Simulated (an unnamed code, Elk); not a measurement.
# Optical response of a layer of TiSeS (model structure)

Wanted: the polarisability per area and the absorbance of a TiSeS (model structure) sheet. The cell was made here by substitution or stacking, whether or not such a phase is known. The cell is first relaxed with the unnamed code.

Program: Elk 11.2.3 (patched build). Level of theory: DFT, PBE, all-electron APW+lo, Dirac cores, scalar-relativistic bands, independent-particle optical response without local fields. Results are calculated unless marked as measured.

**1. The structure**

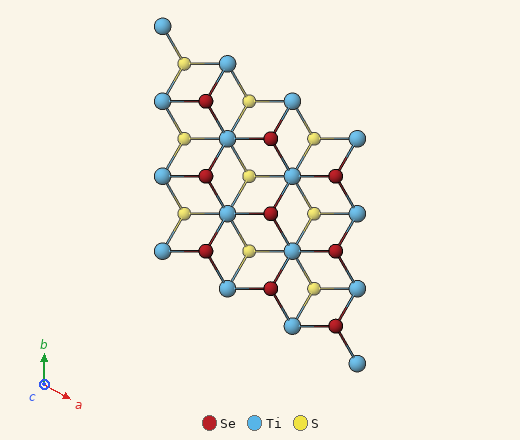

Start, viewed from above; selenium red, titanium blue, sulfur yellow. 3×3×1 cells are drawn. Some periodic images of atoms are drawn too.

The cell holds 3 atoms: 1 Se, 1 Ti and 1 S. Cell: a = 3.551 Å, b = 3.551 Å, c = 29.611 Å, α = 90.0°, β = 90.0°, γ = 120.0°. The S of the upper face replaced by Se in a single layer of TiS2. Vacuum lies along c. The height across the vacuum is the one that the program set for its solve, not the one typed.

**2. Relaxation**

Spectra hang on bond lengths, so the cell is first brought to its minimum.

This step: DFT, PBE, plane-wave PAW, default files, scalar-relativistic, relaxation (unnamed code).

Contents of input.yaml:

```yaml
crystal:
  lattice:
    - [3.5507349665, 2.9e-09, 0.0]
    - [-1.7753674857, 3.0750266816, 0.0]
    - [0.0, 0.0, 18.80316428]
  atoms:
    - { symbol: Se, position: [0.6666666667, 0.3333333333, 0.57725939] }
    - { symbol: Ti, position: [0.0, 0.0, 0.50009571] }
    - { symbol: S, position: [0.3333333333, 0.6666666667, 0.42274061] }
  periodic: [true, true, false]
kpoints:
  mp_grid: { grid: [7, 7, 1] }
scf:
  occupations: { method: fermi_dirac, width: 0.05 }
hamiltonian:
  xc: pbe
output:
  forces: true
  stress: true
relax:
  f_tol: 0.02
  max_steps: 50
  cell: {}
```

The run is started by

```console
dft run input.yaml --threads 4 --pin off --max-ram 8192MiB --backend cpu --events-out ev --progress --plain --runs-dir out
```

Numbers of over 12 decimals in the logs are rounded to 6 here.

Log:

```text
Warning: crystal.periodic: the lattice vector that does not repeat stood 0.000° off the slab's normal, 18.803 Å along it as the deck builds it. The run solves the slab on a vector along the normal, 29.611 Å long, with every atom where it was (on the deck's vector they left 15.90 Å outside them, and the widest stretch free of ions among them is 1.45 Å). A fractional position that the run reports is one of the run's ce [...]
crystal.periodic: the lattice vector that does not repeat stood 0.000° off the slab's normal, 18.803 Å along it as the deck builds it. The run solves the slab on a vector along the normal, 29.611 Å long, with every atom where it was (on the deck's vector they left 15.90 Å outside them, and the widest stretch free of ions among them is 1.45 Å). A fractional position that the run reports is one of the run's cell, which [...]
Engine: dft, aarch64-unknown-linux-gnu
Pseudopotentials: kind: paw
Pseudopotential: Se, paw, valence charge 16, recommended cutoff 420 eV (normal), Se.paw
Pseudopotential: Ti, paw, valence charge 12, recommended cutoff 420 eV (normal), Ti.paw
Pseudopotential: S, paw, valence charge 6, recommended cutoff 420 eV (normal), S.paw
Functional definition: PBE
  parameter kappa = 0.804
  parameter beta = 0.066725
  exchange = pbe_x(kappa = kappa, mu = beta*pi^2/3)
  correlation = pbe_c(beta = beta)
Crystal: 3 atoms, lattice volume = 323.310 Å³
Basis set: ecut = 420 eV, 6273 PW (Γ), exchange–correlation on 48×48×400 points (8 copies of the dense FFT grid, shifted against one another)
Bands: 21, of which v1, the nominal top of the filled ones, is band 17 counted from 1 (16 counted from 0)
Symmetry: 6 space group operations
Space group: P3m1 (ITA 156), of the structure as read, at distance tolerance 6.9e-5 Å
k-points: 8 of 49 (time reversal used)
Non-local potential: Se, projectors of the file, l = 0: 2, l = 1: 2, l = 2: 3, l = 3: 1
Non-local potential: Ti, projectors of the file, l = 0: 3, l = 1: 2, l = 2: 3, l = 3: 1
Non-local potential: S, projectors of the file, l = 0: 2, l = 1: 2, l = 2: 2
PAW form: soft (Blöchl's): semilocal exchange-correlation on the pseudo side does not see the compensation charge
PAW one-centre angular grid: Se, 590 points (default); XC on 64 Gauss nodes
PAW one-centre angular grid: Ti, 590 points (default); XC on 64 Gauss nodes
PAW one-centre angular grid: S, 110 points (default); XC on 64 Gauss nodes
Initial density: superposition of atomic densities (neutral atoms: chi_scale 0, normalization atom), corrected by the library's trained network
Initial wavefunctions: pseudopotential atomic-orbital guess
Functional: x = pbe(κ = 0.804, μ = 0.219515), c = pbe(β = 0.066725)
SCF iter   1: F=—  HF=-8874.300419 eV  |F-HF|=—  |Δ(HF+E_count)|=         —  Δρ=1.42e-3  dr2=4.26e-2  ethr=1.77e-3  ⟨swp⟩=11.5  Hψ=1134  notcnv=0
preconditioner: auto → LDOS  [insulator: Δε(μ)=0.736 eV  Ē_g=6.636 eV  σ=0.050 eV  W_gap=0.57  n_scr=16 (ndim 8)  ℏωp=8.3 eV  f_vac=0.775  D(μ)=1.17/eV (n_scr^D=6)  ε∞_Penn≈2.5  β→1.0]
SCF iter   2: F=—  HF=-8874.299324 eV  |F-HF|=—  |Δ(HF+E_count)|=   1.09e-3  Δρ=1.16e-3  dr2=2.02e-2  ethr=1.25e-4  ⟨swp⟩=3.1  Hψ=369  notcnv=0
SCF iter   3: F=—  HF=-8874.297494 eV  |F-HF|=—  |Δ(HF+E_count)|=   1.83e-3  Δρ=3.17e-4  dr2=1.00e-3  ethr=5.93e-5  ⟨swp⟩=2.8  Hψ=272  notcnv=0
SCF iter   4: F=—  HF=-8874.297412 eV  |F-HF|=—  |Δ(HF+E_count)|=   8.24e-5  Δρ=5.87e-5  dr2=1.25e-5  ethr=2.94e-6  ⟨swp⟩=3.0  Hψ=285  notcnv=0
SCF iter   5: F=—  HF=-8874.297370 eV  |F-HF|=—  |Δ(HF+E_count)|=   4.18e-5  Δρ=1.81e-5  dr2=2.43e-6  ethr=3.67e-8  ⟨swp⟩=3.5  Hψ=338  notcnv=0
SCF iter   6: F=—  HF=-8874.297371 eV  |F-HF|=—  |Δ(HF+E_count)|=   1.00e-6  Δρ=6.13e-6  dr2=1.30e-7  ethr=7.13e-9  ⟨swp⟩=3.0  Hψ=293  notcnv=0
SCF iter   7: F=-8874.297372 eV  HF=-8874.297372 eV  |F-HF|=1.21e-7  |Δ(HF+E_count)|=   3.34e-7  Δρ=1.67e-6  dr2=5.25e-9  ethr=2.94e-10  ⟨swp⟩=6.8  Hψ=751  notcnv=0
SCF 1 converged in 7 iterations: F = -8874.297372 eV  dr2 = 5.25e-9
  greatest PAW one-centre occupation: 1.000 electrons in one spin orbital (limit 2), on the Se atom at site 0 (counted from 0), in its partial waves of l = 2
relax step   1: F+E_penalty+E_count = -8874.29737168 eV  Δ(F+E_penalty+E_count) = +0.000e0 eV  max|allowed force component| = 1.782e0 eV/Å  Δτ_max = 0.0000 Å  P = -1.435 N/m  Ω = 323.310 Å³  fix = [c, alpha, beta]  reactions: c -0.000 N/m  (7 SCF iters, dr2 threshold 1.00e-7 eV, accepted)
Crystal: 3 atoms, lattice volume = 312.362 Å³
Basis set: ecut = 420 eV, 6069 PW (Γ), exchange–correlation on 48×48×400 points (8 copies of the dense FFT grid, shifted against one another)
Initial density: handed on by an earlier stage of this run
Initial wavefunctions: those handed on with the density
iter 1 solved again at ethr=2.43e-4 eV; its pass at ethr=3.10e-3 eV (dr2=8.25e-2 eV) is discarded
SCF iter   1: F=—  HF=-8874.466438 eV  |F-HF|=—  |Δ(HF+E_count)|=         —  Δρ=4.14e-3  dr2=8.25e-2  ethr=2.43e-4  ⟨swp⟩=1.9  Hψ=1315  notcnv=0
preconditioner: auto → LDOS  [insulator: Δε(μ)=0.560 eV  Ē_g=6.724 eV  σ=0.050 eV  W_gap=0.68  n_scr=16 (ndim 8)  ℏωp=8.4 eV  f_vac=0.770  D(μ)=1.12/eV (n_scr^D=6)  ε∞_Penn≈2.6  β→1.0]
SCF iter   2: F=—  HF=-8874.463570 eV  |F-HF|=—  |Δ(HF+E_count)|=   2.87e-3  Δρ=1.71e-3  dr2=3.91e-2  ethr=2.43e-4  ⟨swp⟩=3.2  Hψ=331  notcnv=0
SCF iter   3: F=—  HF=-8874.459186 eV  |F-HF|=—  |Δ(HF+E_count)|=   4.38e-3  Δρ=1.03e-3  dr2=1.36e-2  ethr=1.15e-4  ⟨swp⟩=2.8  Hψ=287  notcnv=0
SCF iter   4: F=—  HF=-8874.458064 eV  |F-HF|=—  |Δ(HF+E_count)|=   1.12e-3  Δρ=2.32e-4  dr2=2.30e-4  ethr=3.99e-5  ⟨swp⟩=2.1  Hψ=242  notcnv=0
SCF iter   5: F=—  HF=-8874.458023 eV  |F-HF|=—  |Δ(HF+E_count)|=   4.13e-5  Δρ=7.68e-5  dr2=4.13e-5  ethr=6.78e-7  ⟨swp⟩=3.2  Hψ=333  notcnv=0
SCF iter   6: F=—  HF=-8874.458027 eV  |F-HF|=—  |Δ(HF+E_count)|=   4.27e-6  Δρ=2.72e-5  dr2=2.05e-6  ethr=1.22e-7  ⟨swp⟩=2.8  Hψ=268  notcnv=0
SCF iter   7: F=-8874.458031 eV  HF=-8874.458031 eV  |F-HF|=5.32e-7  |Δ(HF+E_count)|=   3.93e-6  Δρ=6.74e-6  dr2=9.25e-8  ethr=8.82e-10  ⟨swp⟩=7.4  Hψ=782  notcnv=0
SCF 2 converged in 7 iterations: F = -8874.458031 eV  dr2 = 9.25e-8
relax step   2: F+E_penalty+E_count = -8874.45803136 eV  Δ(F+E_penalty+E_count) = -1.607e-1 eV  max|allowed force component| = 3.001e-1 eV/Å  Δτ_max = 0.0892 Å  P = -1.000 N/m  Ω = 312.362 Å³  energy of the carried Pulay correction = +1.341e-4 eV  fix = [c, alpha, beta]  reactions: c -0.000 N/m  (7 SCF iters, dr2 threshold 3.00e-7 eV, accepted)
Crystal: 3 atoms, lattice volume = 308.895 Å³
Basis set: ecut = 420 eV, 6021 PW (Γ), exchange–correlation on 48×48×400 points (8 copies of the dense FFT grid, shifted against one another)
iter 1 solved again at ethr=9.34e-5 eV; its pass at ethr=3.10e-3 eV (dr2=3.17e-2 eV) is discarded
SCF iter   1: F=—  HF=-8874.465609 eV  |F-HF|=—  |Δ(HF+E_count)|=         —  Δρ=2.00e-3  dr2=3.33e-2  ethr=9.34e-5  ⟨swp⟩=2.0  Hψ=1222  notcnv=0
preconditioner: auto → LDOS  [insulator: Δε(μ)=0.567 eV  Ē_g=6.838 eV  σ=0.050 eV  W_gap=0.68  n_scr=16 (ndim 8)  ℏωp=8.5 eV  f_vac=0.773  D(μ)=1.13/eV (n_scr^D=6)  ε∞_Penn≈2.5  β→1.0]
SCF iter   2: F=—  HF=-8874.467973 eV  |F-HF|=—  |Δ(HF+E_count)|=   2.36e-3  Δρ=2.48e-3  dr2=6.79e-2  ethr=9.34e-5  ⟨swp⟩=2.6  Hψ=266  notcnv=0
SCF iter   3: F=—  HF=-8874.461320 eV  |F-HF|=—  |Δ(HF+E_count)|=   6.65e-3  Δρ=3.83e-4  dr2=6.74e-4  ethr=9.34e-5  ⟨swp⟩=2.9  Hψ=292  notcnv=0
SCF iter   4: F=—  HF=-8874.461148 eV  |F-HF|=—  |Δ(HF+E_count)|=   1.72e-4  Δρ=1.09e-4  dr2=6.67e-5  ethr=1.98e-6  ⟨swp⟩=3.4  Hψ=299  notcnv=0
SCF iter   5: F=—  HF=-8874.461171 eV  |F-HF|=—  |Δ(HF+E_count)|=   2.37e-5  Δρ=3.86e-5  dr2=8.69e-6  ethr=1.96e-7  ⟨swp⟩=3.0  Hψ=301  notcnv=0
SCF iter   6: F=—  HF=-8874.461173 eV  |F-HF|=—  |Δ(HF+E_count)|=   1.39e-6  Δρ=1.41e-5  dr2=8.75e-7  ethr=2.56e-8  ⟨swp⟩=2.9  Hψ=270  notcnv=0
SCF iter   7: F=-8874.461174 eV  HF=-8874.461174 eV  |F-HF|=3.01e-8  |Δ(HF+E_count)|=   1.24e-6  Δρ=3.06e-6  dr2=5.69e-8  ethr=8.82e-10  ⟨swp⟩=6.8  Hψ=720  notcnv=0
SCF 3 converged in 7 iterations: F = -8874.461174 eV  dr2 = 5.69e-8
relax step   3: F+E_penalty+E_count = -8874.46117401 eV  Δ(F+E_penalty+E_count) = -3.143e-3 eV  max|allowed force component| = 2.812e-1 eV/Å  Δτ_max = 0.0364 Å  P = +0.395 N/m  Ω = 308.895 Å³  energy of the carried Pulay correction = +1.775e-4 eV  fix = [c, alpha, beta]  reactions: c +0.000 N/m  (7 SCF iters, dr2 threshold 3.00e-7 eV, accepted)
[...]
relax step   4: F+E_penalty+E_count = -8874.46550494 eV  Δ(F+E_penalty+E_count) = -4.331e-3 eV  max|allowed force component| = 2.383e-2 eV/Å  Δτ_max = 0.0219 Å  P = -0.060 N/m  Ω = 308.781 Å³  energy of the carried Pulay correction = +1.790e-4 eV  fix = [c, alpha, beta]  reactions: c -0.000 N/m  (7 SCF iters, dr2 threshold 3.00e-7 eV, accepted)
[...]
relax step   5: F+E_penalty+E_count = -8874.46554859 eV  Δ(F+E_penalty+E_count) = -4.365e-5 eV  max|allowed force component| = 4.606e-3 eV/Å  Δτ_max = 0.0016 Å  P = -0.005 N/m  Ω = 308.591 Å³  energy of the carried Pulay correction = +1.814e-4 eV  fix = [c, alpha, beta]  reactions: c -0.000 N/m  (5 SCF iters, dr2 threshold 3.55e-8 eV, accepted)
Initial wavefunctions: pseudopotential atomic-orbital guess (no wavefunctions were taken with the density)
iter 1 solved again at ethr=8.26e-7 eV; its pass at ethr=3.10e-3 eV (dr2=2.81e-4 eV) is discarded
SCF iter   1: F=—  HF=-8874.465355 eV  |F-HF|=—  |Δ(HF+E_count)|=         —  Δρ=1.61e-5  dr2=1.17e-7  ethr=8.26e-7  ⟨swp⟩=4.9  Hψ=1744  notcnv=0
eigensolver tolerance schedule: the retry pair's looser diagonalisation over-reported the residual by 2394.14 of it (diagonalisation noise at 1.76 of the residual, at the tolerance the schedule requests for it); recorded, not acted on — ethr = c·dr2/N_el stays at c = 1.0e-1
preconditioner: auto → LDOS  [insulator: Δε(μ)=0.535 eV  Ē_g=6.839 eV  σ=0.050 eV  W_gap=0.68  n_scr=16 (ndim 8)  ℏωp=8.5 eV  f_vac=0.772  D(μ)=1.12/eV (n_scr^D=6)  ε∞_Penn≈2.5  β→1.0]
SCF iter   2: F=—  HF=-8874.465337 eV  |F-HF|=—  |Δ(HF+E_count)|=   1.79e-5  Δρ=5.39e-6  dr2=8.94e-8  ethr=3.45e-10  ⟨swp⟩=4.4  Hψ=507  notcnv=0
SCF iter   3: F=—  HF=-8874.465337 eV  |F-HF|=—  |Δ(HF+E_count)|=   5.57e-8  Δρ=2.04e-6  dr2=1.10e-8  ethr=2.63e-10  ⟨swp⟩=2.6  Hψ=333  notcnv=0
SCF iter   4: F=—  HF=-8874.465337 eV  |F-HF|=—  |Δ(HF+E_count)|=   1.10e-8  Δρ=3.98e-7  dr2=1.17e-9  ethr=3.24e-11  ⟨swp⟩=4.0  Hψ=428  notcnv=0
SCF iter   5: F=—  HF=-8874.465337 eV  |F-HF|=—  |Δ(HF+E_count)|=  9.75e-10  Δρ=1.28e-7  dr2=1.11e-10  ethr=3.43e-12  ⟨swp⟩=3.4  Hψ=354  notcnv=0
SCF iter   6: F=—  HF=-8874.465337 eV  |F-HF|=—  |Δ(HF+E_count)|=  3.31e-10  Δρ=7.90e-8  dr2=5.41e-11  ethr=1.00e-12  ⟨swp⟩=2.5  Hψ=218  notcnv=0
SCF iter   7: F=-8874.465337 eV  HF=-8874.465337 eV  |F-HF|=2.00e-10  |Δ(HF+E_count)|=  2.06e-10  Δρ=3.70e-8  dr2=1.11e-11  ethr=1.00e-12  ⟨swp⟩=7.5  Hψ=953  notcnv=0
SCF 6 converged in 7 iterations: F = -8874.465337 eV  dr2 = 1.11e-11
relax step   6: F+E_penalty+E_count = -8874.46533705 eV  Δ(F+E_penalty+E_count) = +2.115e-4 eV  max|allowed force component| = 4.713e-3 eV/Å  Δτ_max = 0.0000 Å  P = -0.003 N/m  Ω = 308.591 Å³  fix = [c, alpha, beta]  reactions: c -0.000 N/m  stress off target by 2.61e-3 N/m on what of the cell is left free  SCF on the basis re-selected at this cell (its energy is not comparable with the rows above)  (7 SCF iters)
basis re-selected at this cell: Δ(F+E_penalty+E_count) = +2.115e-4 eV, ΔP = +0.002 N/m vs the last step (what re-selecting the basis moved, of the pressure what is left beyond the Pulay correction that the steps carried, after the strain that the cell walked since its last selection, with what the two solves' SCF thresholds leave and, on support functions, any second-order correction that the steps lacked; it is no m [...]
SCF converged after 7 iterations
Free energy (F): -8874.465337 eV
Harris-Foulkes:  -8874.465337 eV  (|F-HF|=2.00e-10)
Internal energy: -8874.456943 eV  (E = F + TS)
E sigma→0 (E₀):  -8874.461140 eV
Entropy (-TS):   -0.008394 eV (-2.798 meV/atom)
Fermi energy:    -5.441641 eV
--- Per-component energies (eV) ---
  E_band       = -1059.785587
  E_kinetic    = 496.639356
  E_local      = -63519.714572  (includes V_loc(G=0)·N_el)
  E_nonlocal   = -561.087836
  E_hartree    = 31393.698044
  E_xc         = -299.303857
  E_vxc        = -308.173034  (∫ρ·V_xc dr)
  E_paw        = -3557.953748  (= ΣΔE_a)
  E_vpaw       = 45.155037  (= ΣTr[D̂ρ^β])
  E_aug_tail   = -0.000484  (compensation charges beyond the density's cutoff)
  E_ewald      = 27173.266155
  E_smearing   = -0.008394  (= −TS)
  E_closure    = -0.000000  (closes the sum)
  Σ components = -8874.465337   (vs F -8874.465337, Δ=0.00e0)
--- Forces (eV/Å), atoms counted from 1 ---
  atom   1  Se     0.00000000    -0.00000000     0.00471339
  atom   2  Ti    -0.00000000     0.00000000    -0.00326551
  atom   3  S     -0.00000000     0.00000000    -0.00144761
  max |Σ_I F_I| component: 2.69e-7 eV/Å
--- 2D stress c σ (N/m, compression-positive) ---
       -0.002614       0.000000       0.000000
        0.000000      -0.002614       0.000000
        0.000000       0.000000      -0.000000
  P = ½ c Tr σ = -0.0026 N/m
--- Relaxed structure (5 steps of the walk, 5 accepted, 1 SCFs on fresh bases) ---
  F+E_penalty+E_count = -8874.46533705 eV   max|allowed force component| = 4.713e-3 eV/Å   (the final SCF, on the basis selected at the relaxed cell)
  cell:  # Å, volume = 308.5912 Å³
    - [3.468972, 2.7985469279995565e-9, 0]
    - [-1.734486, 3.004218, 0]
    - [0, 0, 29.610884]
  atoms:
    - { symbol: Se, position: [0.666667, 0.333333, 0.369369] }
    - { symbol: Ti, position: [2.0300208729587026e-18, 0, 0.314276] }
    - { symbol: S, position: [0.333333, 0.666667, 0.268928] }
```

Elapsed: 8.6 s, on 4 threads of Arm Neoverse V1, shared host; peak memory 0.56 GiB.

With the open boundary the program solves in a cell lengthened to 29.6 Å along the normal; volumes below are of that cell.

Step by step:

```
step  energy less that of the first step (eV)  largest force component (eV/Å)  volume (Å³)
   1                                   0.0000                          1.7816       323.31
   2                                  -0.1607                          0.3001       312.36
   3                                  -0.1638                          0.2812       308.89
   4                                  -0.1681                          0.0238       308.78
   5                                  -0.1682                          0.0046       308.59
  6*                                  -0.1680                          0.0047       308.59
```

Relaxation steps marked * repeat the geometry before them on a plane-wave basis chosen anew for their cell, so energy and pressure can jump there.

Forces are held to the 6 operations that the run works with; a distortion that breaks them can't arise in this run.

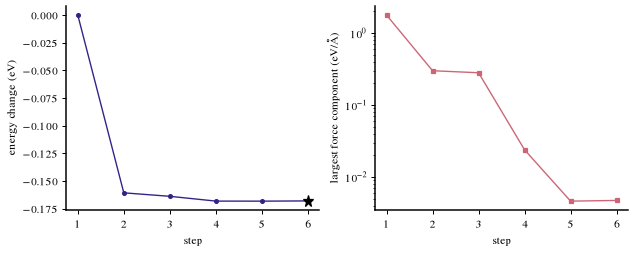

Energy and largest force along the relaxation. Stars mark steps on a basis chosen anew.

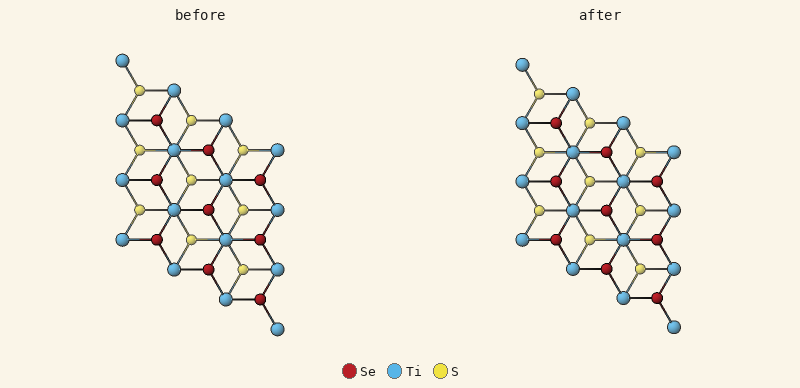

The structure before and after the relaxation, drawn at the same scale.

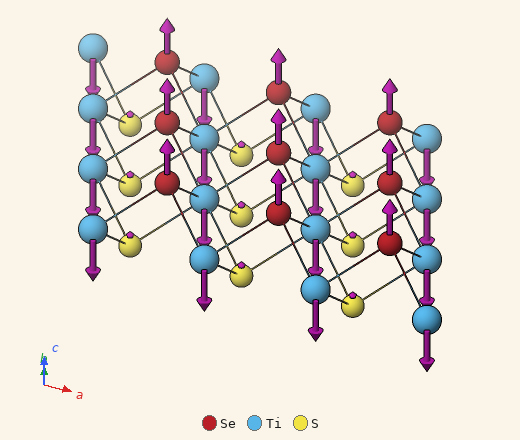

Displacements in the relaxation, exaggerated, measured against the changing cell; the longest in the cell stands for 0.10 Å. 3×3×1 cells are drawn. Some periodic images of atoms are drawn too.

| cell as run | before | after | change |
| --- | --- | --- | --- |
| a (Å) | 3.551 | 3.469 | -2.3 % |
| b (Å) | 3.551 | 3.469 | -2.3 % |

The atoms that moved most (Å, along periodic axes as changes of fractional coordinates times the final cell, across vacuum about the mean position):

```
atom     dx     dy      dz  length
 Ti2  0.000  0.000  -0.097   0.097
 Se1  0.000  0.000   0.083   0.083
  S3  0.000  0.000   0.014   0.014
```

Final coordinates:

```
Se Ti S
1.0
     3.46897    0.00000    0.00000
    -1.73449    3.00422    0.00000
     0.00000    0.00000   29.61088
Se Ti S
1 1 1
Direct
  0.66667 0.33333 0.36937
  0.00000 0.00000 0.31428
  0.33333 0.66667 0.26893
```

The relaxation ends with a largest force component of 0.0047 eV/Å.

(Continued in part 2 of 2.)

[Machine, clock and banner lines and Python warnings are left out of the logs.]

[Logs are printed without paths, hosts, clocks, repeated set-up lines and the standing remarks that a program may print on its own settings, such as how far it seeks lower states.]

[Hosts, paths, dates, database ids (printed as entryN), source tags and the programs' standing remarks are cut or masked in the printed files.]
